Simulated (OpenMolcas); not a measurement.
Multiconfigurational calculation, with input and output: Ti²⁺

- system: Ti²⁺, among 6 point charges of −1 e at 2.27 Å, octahedron (Oh), whose field is part of the energies.
- method: state-averaged CASSCF, active space 2 electrons in the shell 3d, basis ANO-RCC-VDZP, DKH2 scalar Hamiltonian, spin-orbit coupling by RASSI with atomic mean-field integrals (OpenMolcas)

### Input file
```
&GATEWAY
Coord
1

Ti 0.0 0.0 0.0
Basis=ANO-RCC-VDZP
Group=XYZ
NoMove
AngMom=0.0 0.0 0.0
AMFI
XField
3 Angstrom 0
2.270000 0.000000 0.000000 -1.000000
0.000000 2.270000 0.000000 -1.000000
0.000000 0.000000 2.270000 -1.000000
&SEWARD
&RASSCF
FileOrb=start.orb
Symmetry=1
Spin=3
nActEl=2 0 0
Inactive=3 6
Ras2=5 0
CIRoot=10 10 1
SDav=10
CIMx=300
Iter=120 100
PrWF=0.3
OrbListing=Nothing
MaxOrb=0
>>> COPY $Project.JobIph JOB001
&RASSCF
FileOrb=start.orb
Symmetry=1
Spin=1
nActEl=2 0 0
Inactive=3 6
Ras2=5 0
CIRoot=15 15 1
SDav=15
CIMx=300
Iter=120 100
PrWF=0.3
OrbListing=Nothing
MaxOrb=0
>>> COPY $Project.JobIph JOB002
&RASSI
NrOfJobIphs=2 10 15
1 2 3 4 5 6 7 8 9 10
1 2 3 4 5 6 7 8 9 10 11 12 13 14 15
IphNames
JOB001
JOB002
EJob
SpinOrbit
DIPRint=1.0
SOCoupling=1000.0
Subsets=2
Property=9
'ANGMOM' 1 'ANGMOM' 2 'ANGMOM' 3 'MLTPL  1' 1 'MLTPL  1' 2 'MLTPL  1' 3
'AMFI' 1 'AMFI' 2 'AMFI' 3
SOProperty=3
'ANGMOM' 1 'ANGMOM' 2 'ANGMOM' 3
```

The file start.orb holds starting orbitals from an earlier step. A driver script formed the levels outside the program, from RASSI's spin-orbit matrix and the active-space energies, averaged over the components of each term or state.

Hardware: 1 thread of AMD EPYC (Zen 4), 64 GiB of memory available, shared host.

Run as:
```bash
OMP_NUM_THREADS=1 MOLCAS_MEM=1689 MOLCAS_PROJECT=a pymolcas a.inp > a.log  # once for each step of the input, in one work folder
```

### The program's output (extracts)
```
--- SEWARD ---
Basis set label: TI.ANO-RCC...5S4P2D1F.

      Electronic valence basis set:
      ------------------
      Associated Effective Charge  22.000000 au
      Associated Actual Charge     22.000000 au
      Nuclear Model: Point charge

      Shell  nPrim  nBasis  Cartesian Spherical Contaminant
         s      21       5        X
         p      15       4        X
         d      10       2                 X
         f       6       1                 X
                  Relativistic Douglas-Kroll-Hess integrals:
                    - DKH order of Hamiltonian: 2
                    - DKH order of Properties : 0
                  Atomic mean-field integrals
--- RASSCF ---
Wave function specifications:
      -----------------------------

      Number of closed shell electrons          18
      Number of electrons in active shells       2
      Max number of holes in RAS1 space          0
      Max nr of electrons in RAS3 space          0
      Number of inactive orbitals                9
      Number of active orbitals                  5
      Number of secondary orbitals              20
      Spin quantum number                      1.0
      State symmetry                             1
Orbital specifications:
      -----------------------

      Symmetry species                           1   2
                                                ag  au
      Frozen orbitals                            0   0
      Inactive orbitals                          3   6
      Active orbitals                            5   0
      RAS1 orbitals                              0   0
      RAS2 orbitals                              5   0
      RAS3 orbitals                              0   0
      Secondary orbitals                         7  13
      Deleted orbitals                           0   0
      Number of basis functions                 15  19
      Number of CSFs                            10
      Number of root(s) required                10
      Iter CI   SX   CI       RASSCF       Energy    max ROT     max BLB   max BLB  Level Ln srch  Step   QN
          iter iter root      energy       change     param      element    value   shift minimum  type update
 Nr of preliminary CI iterations:   1
        1   1    5    0  -854.82301026    0.00E+00  -8.33E-02    5  11 2 -5.10E-02*  0.50   0.00    SX    NO
        2   1    5    0  -854.83658511   -1.36E-02* -1.66E-02    6  12 2  3.56E-02*  0.56   0.00    SX    NO
        3   1    5    0  -854.83768339   -1.10E-03* -8.87E-03    6  12 2  5.80E-03*  0.56   0.00    SX    NO
        4   1    5    0  -854.83784172   -1.58E-04* -3.27E-03    6  12 2  3.18E-03*  0.56   0.00    SX    NO
        5   1    4    0  -854.83786789   -2.62E-05*  2.26E-03    4  10 2  1.12E-03*  0.56   1.70    LS   YES
        6   1    4    0  -854.83787320   -5.32E-06* -1.59E-04    6  12 2 -3.10E-04*  0.56   1.01    QN   YES
        7   1    4    0  -854.83787331   -1.03E-07* -4.62E-05    6   9 2 -8.69E-05   0.56   1.19    QN   YES
        8   1    3    0  -854.83787332   -1.08E-08* -1.28E-05    6  12 2  1.18E-05   0.56   1.13    QN   YES
        9   1    3    0  -854.83787332   -3.15E-10   2.72E-06    4  10 2  2.79E-06   0.56   1.16    QN   YES
      Convergence after  9 iterations
       10   1    3    0  -854.83787332   -2.08E-11   2.72E-06    4   7 2  9.66E-07   0.56   1.16    QN   YES
      Natural orbitals and occupation numbers for root  1
      sym 1:  -0.000000   0.873548   0.126452   0.873548   0.126452
      Natural orbitals and occupation numbers for root  2
      sym 1:   0.895975   0.895975   0.104025   0.104025  -0.000000
      Natural orbitals and occupation numbers for root  3
      sym 1:   0.893757   0.106243   0.106243   0.893757  -0.000000
::    RASSCF root number  1 Total energy:   -854.86620025
::    RASSCF root number  2 Total energy:   -854.86620025
::    RASSCF root number  3 Total energy:   -854.86620025
::    RASSCF root number  4 Total energy:   -854.85272325
::    RASSCF root number  5 Total energy:   -854.85272325
::    RASSCF root number  6 Total energy:   -854.85272325
::    RASSCF root number  7 Total energy:   -854.83599960
::    RASSCF root number  8 Total energy:   -854.79532102
::    RASSCF root number  9 Total energy:   -854.79532102
::    RASSCF root number 10 Total energy:   -854.79532102
--- RASSCF ---
Wave function specifications:
      -----------------------------

      Number of closed shell electrons          18
      Number of electrons in active shells       2
      Max number of holes in RAS1 space          0
      Max nr of electrons in RAS3 space          0
      Number of inactive orbitals                9
      Number of active orbitals                  5
      Number of secondary orbitals              20
      Spin quantum number                      0.0
      State symmetry                             1
Orbital specifications:
      -----------------------

      Symmetry species                           1   2
                                                ag  au
      Frozen orbitals                            0   0
      Inactive orbitals                          3   6
      Active orbitals                            5   0
      RAS1 orbitals                              0   0
      RAS2 orbitals                              5   0
      RAS3 orbitals                              0   0
      Secondary orbitals                         7  13
      Deleted orbitals                           0   0
      Number of basis functions                 15  19
      Number of CSFs                            15
      Number of root(s) required                15
      Iter CI   SX   CI       RASSCF       Energy    max ROT     max BLB   max BLB  Level Ln srch  Step   QN
          iter iter root      energy       change     param      element    value   shift minimum  type update
 Nr of preliminary CI iterations:   1
        1   1    3    0  -854.77999222    0.00E+00  -1.55E-02    8  15 1 -7.50E-03*  0.56   0.00    SX    NO
        2   1    5    0  -854.78073301   -7.41E-04* -3.95E-03    6  10 2 -8.04E-03*  0.55   0.00    SX    NO
        3   1    4    0  -854.78083666   -1.04E-04* -1.85E-03    6  10 2 -2.15E-03*  0.55   0.00    SX    NO
        4   1    4    0  -854.78085456   -1.79E-05*  7.14E-04    6  10 2 -1.00E-03*  0.55   0.00    SX    NO
        5   1    4    0  -854.78085775   -3.19E-06* -5.23E-04    6  10 2 -3.89E-04*  0.55   1.73    LS   YES
        6   1    3    0  -854.78085845   -6.98E-07* -1.71E-05    6  10 2  5.94E-05   0.55   1.00    QN   YES
        7   1    3    0  -854.78085845   -2.80E-09  -1.07E-05    6   7 2  1.22E-05   0.55   1.21    QN   YES
      Convergence after  7 iterations
        8   1    3    0  -854.78085845   -2.62E-10  -1.07E-05    6  10 2 -1.01E-06   0.55   1.21    QN   YES
      Natural orbitals and occupation numbers for root  1
      sym 1:   0.858061   0.302493   0.160981   0.676447   0.002018
      Natural orbitals and occupation numbers for root  2
      sym 1:   0.244074   0.789203   0.000080   0.751632   0.215010
      Natural orbitals and occupation numbers for root  3
      sym 1:   0.777385   0.714291   0.000167   0.229180   0.278977
::    RASSCF root number  1 Total energy:   -854.81334367
::    RASSCF root number  2 Total energy:   -854.81334367
::    RASSCF root number  3 Total energy:   -854.81334367
::    RASSCF root number  4 Total energy:   -854.81015074
::    RASSCF root number  5 Total energy:   -854.81015074
::    RASSCF root number  6 Total energy:   -854.78328632
::    RASSCF root number  7 Total energy:   -854.78328632
::    RASSCF root number  8 Total energy:   -854.78328632
::    RASSCF root number  9 Total energy:   -854.77572149
::    RASSCF root number 10 Total energy:   -854.77572149
::    RASSCF root number 11 Total energy:   -854.77572149
::    RASSCF root number 12 Total energy:   -854.77515989
::    RASSCF root number 13 Total energy:   -854.76780999
::    RASSCF root number 14 Total energy:   -854.76780999
::    RASSCF root number 15 Total energy:   -854.66474099
--- RASSI ---
SPIN-FREE ENERGIES:
  (Shifted by EMIN (a.u.) =       -854.8662002528)

 SF State       Relative EMIN(au)   Rel lowest level(eV)    D:o, cm**(-1)      L_eff

     1             0.0000000000        0.0000000000              0.0000         3.0
     2             0.0000000000        0.0000000000              0.0000         3.0
     3             0.0000000000        0.0000000000              0.0000         3.0
     4             0.0134770012        0.3667278843           2957.8599         3.0
     5             0.0134770012        0.3667278843           2957.8599         3.0
     6             0.0134770012        0.3667278843           2957.8599         3.0
     7             0.0302006522        0.8218016116           6628.2770         3.0
    11             0.0528565790        1.4383007878          11600.6782         2.2
    12             0.0528565790        1.4383007878          11600.6782         2.2
    13             0.0528565790        1.4383007878          11600.6782         2.2
    14             0.0560495123        1.5251849277          12301.4460         2.6
    15             0.0560495123        1.5251849277          12301.4460         2.6
    10             0.0708792288        1.9287220717          15556.1926         1.0
     8             0.0708792288        1.9287220717          15556.1926         1.0
     9             0.0708792288        1.9287220717          15556.1926         1.0
    16             0.0829139333        2.2562030652          18197.5050         3.8
    17             0.0829139333        2.2562030652          18197.5050         3.8
    18             0.0829139333        2.2562030652          18197.5050         3.8
    19             0.0904787668        2.4620526691          19857.7940         4.0
    20             0.0904787668        2.4620526691          19857.7940         4.0
    21             0.0904787668        2.4620526691          19857.7940         4.0
    22             0.0910403629        2.4773344781          19981.0501         3.9
    23             0.0983902675        2.6773355719          21594.1677         3.6
    24             0.0983902675        2.6773355719          21594.1677         3.6
    25             0.2014592634        5.4819858300          44215.1976         0.5
     Dipole printing threshold changed to   1.00000000E+00
Eigenvalues of complex Hamiltonian:
   -----------------------------------
  (Shifted by EMIN (a.u.) =       -854.8662002528)

 SO State       Relative EMIN(au)   Rel lowest level(eV)    D:o, cm**(-1)     J-value

     1            -0.0004938520        0.0000000000              0.0000         2.1
     2            -0.0004938520        0.0000000000              0.0000         2.2
     3            -0.0004474379        0.0012629919             10.1867         2.1
     4            -0.0004474379        0.0012629919             10.1867         2.2
     5            -0.0004474379        0.0012629919             10.1867         2.2
     6             0.0003936435        0.0241499830            194.7827         2.3
     7             0.0003936435        0.0241499830            194.7827         3.1
     8             0.0003936435        0.0241499830            194.7827         3.1
     9             0.0008344572        0.0361451357            291.5302         3.2
    10             0.0131984352        0.3725861156           3005.1097         2.4
    11             0.0133077654        0.3755611434           3029.1049         2.4
    12             0.0133077654        0.3755611434           3029.1049         2.4
    13             0.0133077654        0.3755611434           3029.1049         2.5
    14             0.0136379679        0.3845464109           3101.5760         2.8
    15             0.0136379679        0.3845464109           3101.5760         2.8
    16             0.0136379679        0.3845464109           3101.5760         2.5
    17             0.0136759422        0.3855797426           3109.9104         3.0
    18             0.0136759422        0.3855797426           3109.9104         2.6
    19             0.0302328239        0.8361154473           6743.7259         2.6
    20             0.0302328239        0.8361154473           6743.7259         2.8
    21             0.0302328239        0.8361154473           6743.7259         2.6
    22             0.0528467969        1.4514730000          11706.9193         1.9
    23             0.0528467969        1.4514730000          11706.9193         1.8
    24             0.0528467969        1.4514730000          11706.9193         1.5
    25             0.0560175041        1.5377523381          12402.8090         2.2
    26             0.0560175041        1.5377523381          12402.8090         1.9
    27             0.0703038541        1.9265037272          15538.3005         0.1
    28             0.0705994383        1.9345469833          15603.1737         0.7
    29             0.0705994383        1.9345469833          15603.1737         0.7
    30             0.0705994383        1.9345469833          15603.1737         1.0
    31             0.0711845201        1.9504678677          15731.5843         1.8
    32             0.0711845201        1.9504678677          15731.5843         1.8
    33             0.0711845201        1.9504678677          15731.5843         1.0
    34             0.0711950715        1.9507549867          15733.9001         2.0
    35             0.0711950715        1.9507549867          15733.9001         1.0
    36             0.0829243601        2.2699251909          18308.1814         3.4
    37             0.0829243601        2.2699251909          18308.1814         2.9
    38             0.0829243601        2.2699251909          18308.1814         2.9
    39             0.0904825129        2.4755930059          19967.0042         3.8
    40             0.0904825129        2.4755930059          19967.0042         1.6
    41             0.0904825129        2.4755930059          19967.0042         3.8
Weights of the five most important spin-orbit-free states for each spin-orbit state.

 SO State  Total energy (au)           Spin-free states, spin, and weights
 -------------------------------------------------------------------------------------------------------
    1        -0.000494       3 1.0  0.6046    2 1.0  0.2447    1 1.0  0.1459    6 1.0  0.0024    4 1.0  0.0021
    2        -0.000494       1 1.0  0.5176    2 1.0  0.4188    3 1.0  0.0588    5 1.0  0.0029    4 1.0  0.0011
    3        -0.000447       2 1.0  0.4940    3 1.0  0.4938    1 1.0  0.0105    4 1.0  0.0008    5 1.0  0.0008
    4        -0.000447       1 1.0  0.4962    2 1.0  0.2558    3 1.0  0.2463    6 1.0  0.0008    5 1.0  0.0004
    5        -0.000447       1 1.0  0.4916    3 1.0  0.2581    2 1.0  0.2485    6 1.0  0.0008    4 1.0  0.0004
    6         0.000394       3 1.0  0.4915    2 1.0  0.4852    1 1.0  0.0215    5 1.0  0.0009    4 1.0  0.0008
    7         0.000394       3 1.0  0.4982    1 1.0  0.4858    2 1.0  0.0142    5 1.0  0.0009    6 1.0  0.0008
    8         0.000394       2 1.0  0.4988    1 1.0  0.4909    3 1.0  0.0086    4 1.0  0.0009    6 1.0  0.0009
    9         0.000834       1 1.0  0.3333    3 1.0  0.3333    2 1.0  0.3333   22 0.0  0.0000   10 1.0  0.0000
   10         0.013198       4 1.0  0.3333    5 1.0  0.3333    6 1.0  0.3333    7 1.0  0.0000    2 1.0  0.0000
   11         0.013308       6 1.0  0.4959    5 1.0  0.2925    4 1.0  0.2073    7 1.0  0.0024    1 1.0  0.0008
   12         0.013308       6 1.0  0.4965    4 1.0  0.2936    5 1.0  0.2055    7 1.0  0.0024    1 1.0  0.0008
```

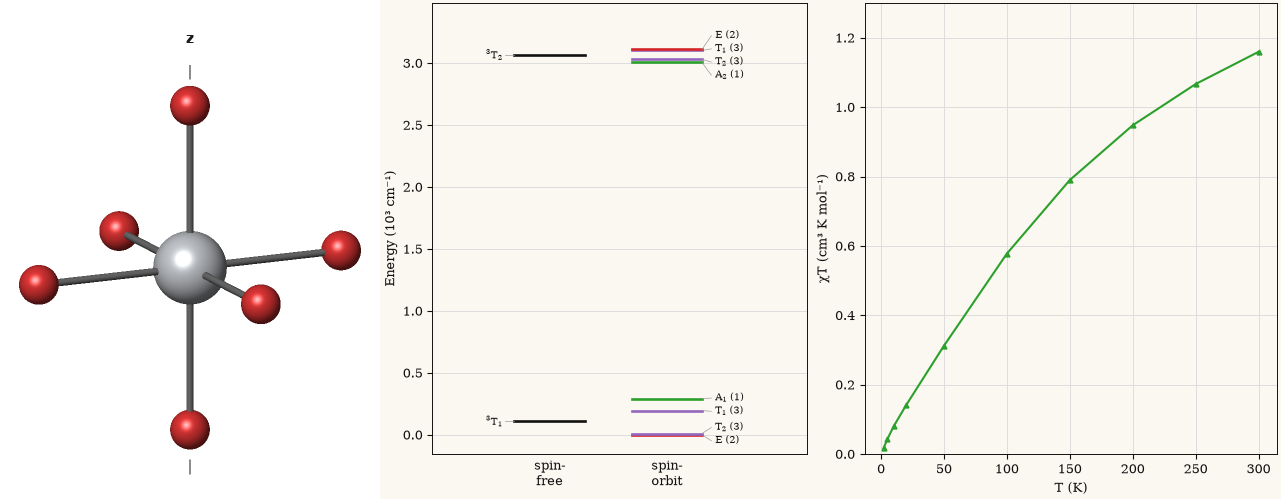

Fig. 1: Ti²⁺ (3d²) among 6 point charges of −1 e at 2.27 Å, arranged as: octahedron (Oh), with its levels and susceptibility. Labels give the representation in O, Td, D4 or D3 as the site allows (double group for half-integer spin) where it could be assigned and, in brackets, the degeneracy; spin-free states, where drawn, share the zero of the spin-orbit levels. Powder susceptibility by Van Vleck's formula. The ground level is E, doubly degenerate, 100 % from states of spin multiplicity 3. Its principal g values are all close to zero. The next level lies at 10 cm⁻¹ (T₂). The lowest spin-free state is ³T₁, from the free-ion F term; of the same spin there follows at 2,960 cm⁻¹ (³T₂) above it. χT is 0.0169 cm³ K mol⁻¹ at 2 K and 1.16 at 300 K, an effective moment of 3.05 μB.

### Key numbers

```tsv
quantity	value
outcome	converged
energy of the lowest spin-free term	−854.86620 hartree
energy of the lowest spin-orbit level	−854.86669 hartree
largest spread among components of a term	0.0 cm⁻¹
wall time	5.2 s
```

### Remarks

Without dynamic correlation the splittings between terms come out too large, often by 20 to 50 %. Caveats: point charges lack covalency, field too small at true ligand charges.
